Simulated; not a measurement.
# Atoms in YCo₂

YCo₂ in the cubic space group Fd3̄m; a = 7.177 Å. This is the relaxed structure, by PBE.

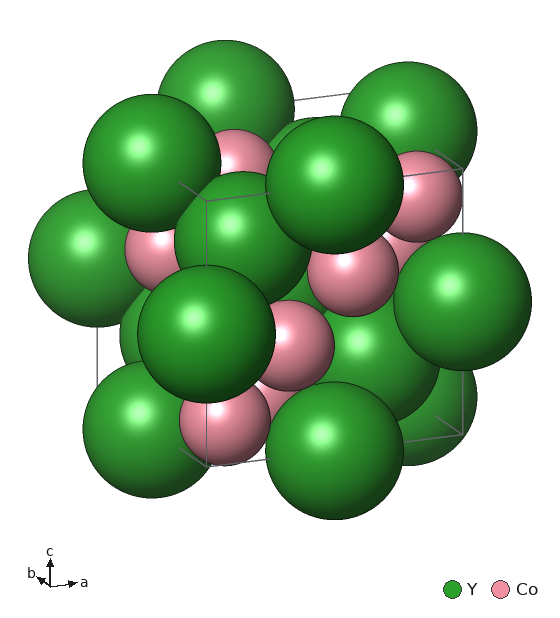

Balls are drawn so that nearest neighbours touch.

Each Y has four Y neighbours, 3.11 Å away, at the corners of a regular tetrahedron. Around each Co lie six Y and six Co, at the corners of a distorted icosahedron, six at 2.54 Å and six at 2.98 Å.

The conventional cell holds 8 formula units in 369.7 Å³, which makes a density of 7.43 g/cm³.

Cost of the run (cell relaxation, PBE, spin-polarised, YCo2, 6 atoms, k-mesh 8×8×8, cutoff 420 eV): 33 s of wall time on 4 threads of Arm Neoverse V1, shared host.
